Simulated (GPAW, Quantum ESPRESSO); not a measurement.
# Near-edge structure at the O K edge of KClO3 (R3m), part 3 of 6

Aim: the O K edge of KClO3 (R3m) by two routes, a Lanczos recursion (XSpectra) and a sum over empty bands (GPAW), to see which features are robust.

Quantum ESPRESSO 7.5 and GPAW 26.7.0; core-hole supercells, plane-wave PAW LDA.

So far. Step 2 (The field without a hole (Quantum ESPRESSO)): The mesh shows a gap of 5.08 eV, so the hole is first treated in a charged cell, without the excited electron. Step 3 (Spectrum without a core hole, O atom 3 (Quantum …): Main maxima below 24 eV (height): 1.6 eV (2.79), 3.7 eV (1.03), 5.1 eV (1.37), 7.5 eV (0.87), 9.8 eV (1.17) and 21.1 eV (0.90). A K edge sees empty p states on the absorber.

**8. Spectrum with FCH, O atom 3 (Quantum ESPRESSO)**

Level of this step: X-ray absorption near-edge structure, plane-wave PAW LDA, one-electron final states by a Lanczos continued fraction (Quantum ESPRESSO).

The Lanczos recursion gives the spectrum without computing empty bands; each polarisation needs a run of its own on the full k mesh. xe0 is set between filled and empty states, and states below it are cut. The file of filecore holds the core orbital, taken from the hole-free data set.

File xspectra.in:

```
&input_xspectra
   calculation='xanes_dipole', edge='K'
   prefix='x', outdir='tmp', xiabs=3, xe0=3.5567
   xonly_plot=.false., x_save_file='xanes.sav'
   xniter=3000, xcheck_conv=20, xerror=0.005
   xcoordcrys=.false., xepsilon(1)=1, xepsilon(2)=0, xepsilon(3)=0
/
&plot
   xnepoint=413, xemin=-10, xemax=45, terminator=.true., cut_occ_states=.true.
   xgamma=0.4
/
&pseudos
   filecore='../O.wfc'
/
&cut_occ
   cut_desmooth=0.1, cut_stepl=0.05, cut_stepu=0.05, cut_ierror=1e-5
/
5 5 5 0 0 0
```

xspectra_1.in, as its differences from xspectra.in of step 8:

```diff
@@ -5,3 +5,3 @@
    xniter=3000, xcheck_conv=20, xerror=0.005
-   xcoordcrys=.false., xepsilon(1)=1, xepsilon(2)=0, xepsilon(3)=0
+   xcoordcrys=.false., xepsilon(1)=0, xepsilon(2)=1, xepsilon(3)=0
 /
```

xspectra_2.in, as its differences from xspectra_1.in of step 8:

```diff
@@ -5,3 +5,3 @@
    xniter=3000, xcheck_conv=20, xerror=0.005
-   xcoordcrys=.false., xepsilon(1)=0, xepsilon(2)=1, xepsilon(3)=0
+   xcoordcrys=.false., xepsilon(1)=0, xepsilon(2)=0, xepsilon(3)=1
 /
```

Command:

```
> OMP_NUM_THREADS=1 mpirun --oversubscribe --bind-to none -np 4 xspectra.x -nk 4 -in xspectra.in > xspectra.out
```

The program printed:

```text
     [... banner and references ...]
Reading input_file

     calculation: xanes_dipole

     xepsilon  [cartesian coordinates]:   1.000000   0.000000   0.000000

     xonly_plot: FALSE
        => complete calculation: Lanczos + spectrum plot

     filecore (core-wavefunction file): ../O.wfc

     main plot parameters:
        cut_occ_states: TRUE
        gamma_mode:  constant
        -> using xgamma [eV]:  0.40
        xemin [eV]: -10.00
        xemax [eV]:  45.00
        xnepoint:  413
        xe0 [eV]:   3.556700 (energy zero read in input file)

     WARNING: variable ef_r is obsolete

                      Reading SCF save directory: x.save

     tmp/x.save/

     Exchange-correlation= PZ
                           (   1   1   0   0   0   0   0)

     G-vector sticks info

                           Getting the Fermi energy

     From SCF save directory:
        ehomo [eV]:    2.1864 (highest occupied level)
        elumo [eV]:    4.9269 (lowest occupied level)
        ef    [eV]:    2.1864

     -> ef (in eV) will be written in x_save_file

                           Energy zero of the spectrum

     -> ef will NOT be used as energy zero of the spectrum
       (because xe0 read in input file)

     G-vector sticks info

     bravais-lattice index     =            0
     lattice parameter (alat)  =      11.0058  a.u.
     unit-cell volume          =    1203.2262 (a.u.)^3
     number of atoms/cell      =           10
     number of atomic types    =            4
     number of electrons       =        68.00
     number of Kohn-Sham states=           38
     kinetic-energy cutoff     =      50.0000  Ry
     charge density cutoff     =     360.0000  Ry
     Exchange-correlation= PZ
                           (   1   1   0   0   0   0   0)

     celldm(1)=  11.005796  celldm(2)=   0.000000  celldm(3)=   0.000000
     celldm(4)=   0.000000  celldm(5)=   0.000000  celldm(6)=   0.000000

     crystal axes: (cart. coord. in units of alat)
               a(1) = (  -1.000000   0.000000   0.000000 )
               a(2) = (   0.500000  -0.866025   0.000000 )
               a(3) = (   0.500000  -0.288675   1.042203 )

     reciprocal axes: (cart. coord. in units 2 pi/alat)
               b(1) = ( -1.000000 -0.577350  0.319835 )
               b(2) = ( -0.000000 -1.154701 -0.319835 )
               b(3) = (  0.000000  0.000000  0.959506 )

     ../pp/K.lda-spn-kjpaw.UPF
     Pseudo is Projector augmented-wave + core cor, Zval =  9.0
     Shape of augmentation charge: PSQ
     Using radial grid of 1165 points,  6 beta functions with:
                l(1) =   0
                l(2) =   0
                l(3) =   1
                l(4) =   1
                l(5) =   2
[...]
Q(r) pseudized with 0 coefficients

     PseudoPot. #2 for Cl:     Pseudo is Projector augmented-wave + core cor, Zval =  7.0

     ../pp/O.lda-n-kjpaw-1sch.UPF
     Pseudo is Projector augmented-wave + core cor, Zval =  7.0
     Shape of augmentation charge: PSQ
     Using radial grid of 1095 points,  4 beta functions with:
[...]
Q(r) pseudized with 0 coefficients

     ../pp/O.lda-n-kjpaw.UPF
     Pseudo is Projector augmented-wave + core cor, Zval =  6.0
     Shape of augmentation charge: PSQ
     Using radial grid of 1095 points,  4 beta functions with:
[...]
l(2) =   0
                l(3) =   1
                l(4) =   1
     Q(r) pseudized with 0 coefficients

     atomic species   valence    mass     pseudopotential
     K                 9.00     1.00000     K ( 1.00)
     Cl                7.00     1.00000     Cl( 1.00)
     O0                7.00     1.00000     O ( 1.00)
     O                 6.00     1.00000     O ( 1.00)

      2 Sym. Ops. (no inversion) found

   Cartesian axes

     site n.     atom                  positions (alat units)
         1        K      tau(   1) = (   0.0000000  -0.5773503   0.4921225  )
         2        K      tau(   2) = (  -0.5000000  -0.2886751   1.0132239  )
[...]
6        O      tau(   6) = (  -0.5000000  -0.5289158   0.3409906  )
         7        O      tau(   7) = (   0.2919455  -0.7459051   0.8620920  )
         8        O      tau(   8) = (  -0.7080545  -0.1685548   0.3409906  )
         9        O      tau(   9) = (  -0.2919455  -0.7459051   0.8620920  )
        10        O      tau(  10) = (  -0.2919455  -0.1685548   0.3409906  )

     number of k points=   125

     Number of k-points >= 100: set verbosity='high' to print them.

     Dense  grid:   138837 G-vectors     FFT dimensions: (  72,  72,  80)

     Smooth grid:    57471 G-vectors     FFT dimensions: (  50,  50,  60)

     The potential is recalculated from file :
     tmp/x.save/charge-density

     Starting wfcs are   48 atomic wfcs
     Checking if some PAW data can be deallocated...

               Reading core wavefunction file for the absorbing atom

     ../O.wfc successfully read

                              Attributing the PAW radii
                     for the absorbing atom [units: Bohr radius]

        PAW proj 1: r_paw(l= 0)= 1.95  (1.5*r_cut)
        PAW proj 2: r_paw(l= 0)= 1.95  (1.5*r_cut)
        PAW proj 3: r_paw(l= 1)= 2.03  (1.5*r_cut)
        PAW proj 4: r_paw(l= 1)= 2.03  (1.5*r_cut)

        NB: The calculation will not necessary use all these r_paw values.
            - For a edge in the electric-dipole approximation,
              only the r_paw(l=1) values are used.
            - For a K edge in the electric-quadrupole approximation,
              only the r_paw(l=2) values are used.

            - For a L2 or L3 edge in the electric-quadrupole approximation,

              all projectors (s, p and d) are used.

                          Starting XANES calculation
                     in the electric dipole approximation

     Method of calculation based on the Lanczos recursion algorithm
        - STEP 1: Construction of a kpoint-dependent Lanczos basis,
          in which the Hamiltonian is tridiagonal (each 'iter'
          corresponds to the calculation of one more Lanczos vector)
        - STEP 2: Calculation of the cross-section as a continued fraction
          averaged over the k-points.

     ... Begin STEP 1 ...

        Radial transition matrix element(s) used in the calculation of the
        initial vector of the Lanczos basis (|tilde{phi}_abs> normalized)
        | For PAW proj. (l=1) #1: radial matrix element =   0.161351071
        | For PAW proj. (l=1) #2: radial matrix element =   0.207521030

NB: the    32 k-point are not all listed below because npool=  4
        |-------------------------------------------------------------
        ! k-point #     1:  ( 0.0000,  0.0000,  0.0000),  0.0160,   1
        |-------------------------------------------------------------
 okvan= T
        |   Norm of the initial Lanczos vector: 0.11108052E+00
        |   Estimated error at iter     20:   1.00329958
        |   Estimated error at iter     40:   0.33819979
        |   Estimated error at iter     60:   0.29047970
        |   Estimated error at iter     80:   0.19909372
        |   Estimated error at iter    100:   0.08138014
[...]
!   => CONVERGED at iter    320 with error=  0.00405122
        |-------------------------------------------------------------
        ! k-point #     2:  ( 0.0000,  0.0000,  0.1919),  0.0160,   1
        |-------------------------------------------------------------
 okvan= T
        |   Norm of the initial Lanczos vector: 0.11107170E+00
[...]
!   => CONVERGED at iter    340 with error=  0.00378714
        |-------------------------------------------------------------
     [... 29 further k-points ...]
        ! k-point #    32:  (-0.2000, -0.3464,  0.1919),  0.0160,   1
        |-------------------------------------------------------------
 okvan= T
        |   Norm of the initial Lanczos vector: 0.11106733E+00
[...]
|   Estimated error at iter    360:   0.00592055
        |   Estimated error at iter    380:   0.00750473
        |   Estimated error at iter    400:   0.01109933
        !   => CONVERGED at iter    420 with error=  0.00360546

     Results of STEP 1 successfully written in x_save_file
     x_save_file name:
     ->  xanes.sav
     x_save_file version:  2

     ... End STEP 1 ...

     ... Begin STEP 2 ...

     The spectrum is calculated using the following parameters:
        xe0 [eV]:    3.5567
        the occupied states are elimintate from the spectrum
        xemin [eV]: -10.00
        xemax [eV]:  45.00
        xnepoint:  413
        constant broadening parameter [eV]:    0.400
        Core level energy [eV]:  -543.1
         (from electron binding energy of neutral atoms in X-ray data booklet)

     Cross-section successfully written in xanes.dat

     ... End STEP 2 ...

                                END JOB XSpectra
```

Elapsed: 7.6 min, on 4 MPI ranks of Arm Neoverse N1, shared host; peak memory 0.21 GiB; 30 min of CPU time.

The O K spectrum, O atom 3, full core hole (charged cell) (energy from the lowest empty level; intensity scaled to a mean of 1 over the first 20 eV; the points at xe0, where the cut of filled states can leave a spike, are interpolated; polarised curves are means over the symmetry-equivalent atoms):

| E (eV) | isotropic | ε ⊥ c | ε ∥ c |
| --- | --- | --- | --- |
| -2.0 | 0.20 | 0.24 | 0.11 |
| -0.5 | 1.29 | 1.59 | 0.69 |
| 1.0 | 2.38 | 3.04 | 1.06 |
| 2.5 | 0.69 | 0.72 | 0.62 |
| 4.0 | 0.63 | 0.63 | 0.62 |
| 5.5 | 0.93 | 1.07 | 0.64 |
| 7.0 | 1.12 | 1.30 | 0.76 |
| 8.5 | 0.83 | 0.82 | 0.86 |
| 10.0 | 0.87 | 0.81 | 1.00 |
| 11.5 | 1.06 | 0.92 | 1.34 |
| 13.0 | 0.78 | 0.63 | 1.09 |
| 14.5 | 0.53 | 0.55 | 0.47 |
| 16.0 | 0.63 | 0.75 | 0.39 |
| 17.5 | 0.84 | 0.92 | 0.70 |
| 19.0 | 0.96 | 0.93 | 1.03 |
| 20.5 | 0.86 | 0.89 | 0.79 |
| 22.0 | 0.77 | 0.77 | 0.79 |
| 23.5 | 0.85 | 0.83 | 0.90 |
| 25.0 | 0.61 | 0.63 | 0.56 |
| 26.5 | 0.57 | 0.59 | 0.53 |
| 28.0 | 0.51 | 0.54 | 0.45 |
| 29.5 | 0.59 | 0.59 | 0.59 |
| 31.0 | 0.57 | 0.58 | 0.56 |

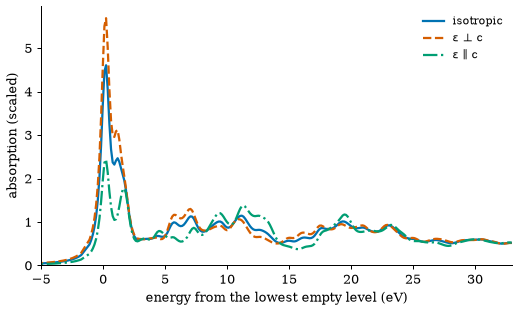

The O K edge, O atom 3, full core hole (charged cell): main maxima at 0.2, 1.2 and 11.2 eV.

Main maxima below 24 eV (height): 0.2 eV (4.61), 1.2 eV (2.47), 7.1 eV (1.13), 9.5 eV (1.01), 11.2 eV (1.15) and 19.3 eV (1.01). 

The hole costs E(hole) − E(ground) = 531.02 eV, and the lowest empty level of the hole cell lies at 4.93 eV, which puts the zero at 535.95 eV. One term is added: -8.83 eV, since the hole is spin-paired here and a spin-polarised one costs that much less in the free atom (computed apart). The photon energy is then 527.12 eV. The functional and the charged cell's background leave an error in such absolute values: in the free atom LDA prices this hole 4.1 eV below PBE (computed apart), and PBE is itself good to a few eV.

**9. Another broadening**

The final state's lifetime shortens with energy, so measured features broaden above the edge; the saved Lanczos coefficients are redrawn with a width that grows.

File xspectra_plot.in:

```
&input_xspectra
   calculation='xanes_dipole', edge='K'
   prefix='x', outdir='tmp', xiabs=3, xe0=3.5567
   xonly_plot=.true., x_save_file='xanes.sav'
   xniter=3000, xcheck_conv=20, xerror=0.005
   xcoordcrys=.false., xepsilon(1)=1, xepsilon(2)=0, xepsilon(3)=0
/
&plot
   xnepoint=413, xemin=-10, xemax=45, terminator=.true., cut_occ_states=.true.
   gamma_mode='variable', gamma_energy(1)=4, gamma_energy(2)=25, gamma_value(1)=0.3, gamma_value(2)=2.5
/
&pseudos
   filecore='../O.wfc'
/
&cut_occ
   cut_desmooth=0.1, cut_stepl=0.05, cut_stepu=0.05, cut_ierror=1e-5
/
5 5 5 0 0 0
```

Command:

```
> OMP_NUM_THREADS=1 xspectra.x -in xspectra_plot.in > xspectra_plot.out
```

The program printed:

```text
     [... banner and references ...]
Reading input_file
     -------------------------------------------------------------------------

     calculation: xanes_dipole

     xonly_plot: TRUE
        => only the spectrum plot

     main plot parameters:
        cut_occ_states: TRUE
        gamma_mode:  variable
        -> first, constant up to point ( 4.00, 0.30) [eV]
        -> then, linear up to point (25.00, 2.50) [eV]
        -> finally, constant up to xemax
        xemin [eV]: -10.00
        xemax [eV]:  45.00
        xnepoint:  413
[...]
xemin [eV]: -10.00
        xemax [eV]:  45.00
        xnepoint:  413
        energy-dependent broadening parameter:
         -> first, constant up to point ( 4.00, 0.30) [eV]
         -> then, linear up to point (25.00, 2.50) [eV]
         -> finally, constant up to xemax
        Core level energy [eV]:  -543.1
         (from electron binding energy of neutral atoms in X-ray data booklet)

     Cross-section successfully written in xanes.dat

     -------------------------------------------------------------------------
                                END JOB XSpectra
     -------------------------------------------------------------------------
[key lines of the parts left out:]
Fermi level [eV]:   2.1864
```

The job ended after 7.3 s (1 MPI rank; peak memory 0.05 GiB).

With a Lorentzian half width 0.3 eV up to 4 eV, rising linearly to 2.5 eV at 25 eV (counted from xe0, 1.4 eV below the zero used here), the maxima are 0.2 eV (5.79), 1.2 eV (2.69), 7.1 eV (0.99) and 19.5 eV (0.80).

**10. Supercell with XCH, O atom 3 (Quantum ESPRESSO)**

The holes are 5.8 Å apart. The excited electron is kept in the cell, where it fills the lowest empty states and screens the hole.

Changed against the first core-hole run: core hole to XCH.

File scf.in:

```
&control
   calculation='scf', prefix='x', pseudo_dir='../pp', outdir='tmp', tprnfor=.true.
/
&system
   ibrav=0, nat=10, ntyp=4, nbnd=43
   ecutwfc=50, ecutrho=360
   occupations='smearing', smearing='gaussian', degauss=0.003
/
&electrons
   conv_thr=1.0e-07, electron_maxstep=120
   mixing_beta=0.5
/
ATOMIC_SPECIES
K 1.0 K.lda-spn-kjpaw.UPF
Cl 1.0 Cl.lda-nl-kjpaw.UPF
O0 1.0 O.lda-n-kjpaw-1sch.UPF
O 1.0 O.lda-n-kjpaw.UPF
CELL_PARAMETERS angstrom
  -5.82401640 0.00000000 0.00000000
  2.91200820 -5.04374615 0.00000000
  2.91200820 -1.68124872 6.06980680
ATOMIC_POSITIONS crystal
K    0.49073150 0.50926850 0.47219450
K    0.99073150 0.00926850 0.97219450
Cl   0.24456800 0.75543200 0.73370400
Cl   0.74456800 0.25543200 0.23370400
O0   0.41443050 0.00167850 0.82718250
O    0.91443050 0.50167850 0.32718250
O    0.41443050 0.58556950 0.82718250
O    0.91443050 0.08556950 0.32718250
O    0.99832150 0.58556950 0.82718250
O    0.49832150 0.08556950 0.32718250
K_POINTS automatic
4 4 4 0 0 0
```

Command:

```
> OMP_NUM_THREADS=1 mpirun --oversubscribe --bind-to none -np 4 pw.x -nk 4 -in scf.in > scf.out
```

The program printed:

```text
     [... banner and references ...]
[banner, memory and clock lines left out]
using ibrav=0 with symmetry is DISCOURAGED, use correct ibrav instead

     G-vector sticks info

     bravais-lattice index     =            0
     lattice parameter (alat)  =      11.0058  a.u.
     unit-cell volume          =    1203.2262 (a.u.)^3
     number of atoms/cell      =           10
     number of atomic types    =            4
     number of electrons       =        69.00
     number of Kohn-Sham states=           43
     kinetic-energy cutoff     =      50.0000  Ry
     charge density cutoff     =     360.0000  Ry
     scf convergence threshold =      1.0E-07
     mixing beta               =       0.5000
     number of iterations used =            8  plain     mixing
     Exchange-correlation= SLA  PZ   NOGX NOGC
                           (   1   1   0   0   0   0   0)

     celldm(1)=  11.005796  celldm(2)=   0.000000  celldm(3)=   0.000000
     celldm(4)=   0.000000  celldm(5)=   0.000000  celldm(6)=   0.000000

     crystal axes: (cart. coord. in units of alat)
               a(1) = (  -1.000000   0.000000   0.000000 )
               a(2) = (   0.500000  -0.866025   0.000000 )
               a(3) = (   0.500000  -0.288675   1.042203 )

     reciprocal axes: (cart. coord. in units 2 pi/alat)
               b(1) = ( -1.000000 -0.577350  0.319835 )
               b(2) = ( -0.000000 -1.154701 -0.319835 )
               b(3) = (  0.000000  0.000000  0.959506 )

     ../pp/K.lda-spn-kjpaw.UPF
     Pseudo is Projector augmented-wave + core cor, Zval =  9.0
     Shape of augmentation charge: PSQ
     Using radial grid of 1165 points,  6 beta functions with:
[...]
iteration # 12     ecut=    50.00 Ry     beta= 0.50
     Davidson diagonalization with overlap
     ethr =  4.57E-10,  avg # of iterations =  3.9

     End of self-consistent calculation

          k = 0.0000 0.0000 0.0000 (  7207 PWs)   bands (ev):

   -25.5601 -25.4312 -22.9556 -21.9221 -18.8281 -16.8116 -16.7483 -16.7211
    -9.9845  -9.3248  -9.2956  -9.2423  -9.1563  -9.1108  -9.0952  -8.6108
    -6.2461  -5.4755  -5.2779  -4.7762  -4.4067  -4.3743  -2.9334  -2.5437
    -1.0093  -0.6454  -0.5696   0.3322   0.6684   0.7019   0.9093   0.9846
     1.6425   1.7784   6.4372   6.8689   7.0331   7.3499   8.2570   8.5044
     8.6482   9.7629  10.0125

     [... bands of 23 further k-points ...]

     the Fermi energy is     6.7769 ev

!    total energy              =    -627.29432601 Ry
     total all-electron energy =     -5101.035444 Ry
     estimated scf accuracy    <       0.00000002 Ry
     smearing contrib. (-TS)   =      -0.00038961 Ry
     internal energy E=F+TS    =    -627.29393640 Ry

     The total energy is F=E-TS. E is the sum of the following terms:
     one-electron contribution =    -188.92138375 Ry
     hartree contribution      =     126.55439411 Ry
     xc contribution           =     -81.93769615 Ry
     ewald contribution        =    -236.96549209 Ry
     one-center paw contrib.   =    -246.02375852 Ry

     convergence has been achieved in  12 iterations

     Forces acting on atoms (cartesian axes, Ry/au):

     atom    1 type  1   force =     0.00000000   -0.00605760    0.00139254
     atom    2 type  1   force =     0.00000000   -0.00027042    0.00967731
     atom    3 type  2   force =     0.00000000    0.51766128   -0.29539135
[...]
atom    9 type  4   force =     0.03862927   -0.00473053    0.02661430
     atom   10 type  4   force =     0.00821873    0.00385583    0.00750317

     Total force =     0.816234     Total SCF correction =     0.000415

     XML data file, charge density, pseudopotentials, collected wavefunctions
```

Run time: 1.7 min. Hardware: 4 MPI ranks; peak memory 0.29 GiB.

Energy with the hole: -69403.123 eV, cores included.

**11. Excitation energy, O atom 3 (Quantum ESPRESSO)**

With the excited electron kept in the cell the system stays neutral, and the energy difference is an excitation energy by itself. In a small cell that electron takes up a good share of the lowest empty band, or all of one, which shifts the value from the true onset.

The total-energy difference is 536.99 eV. With the free-atom term of -8.83 eV for this edge, the photon energy is 528.16 eV.

(Continued in part 4 of 6.)

[Banner, clock and machine lines of the logs are left out without a mark of their own.]

[Logs are printed without paths, hosts, clocks, repeated set-up lines and the standing remarks that a program may print on its own settings, such as how far it seeks lower states.]

[Hosts, paths, dates, database ids (printed as entryN), source tags and the programs' standing remarks are cut or masked in the printed files.]

[Lists of maxima count a maximum above −3 eV only where it reaches 4 % of the highest in the window and stands out from its surroundings by 2 % of it (1.5 % where it reaches 55 %); shoulders and weaker maxima are passed over, and of the rest the first, up to two pre-edge ones and the few strongest are named.]
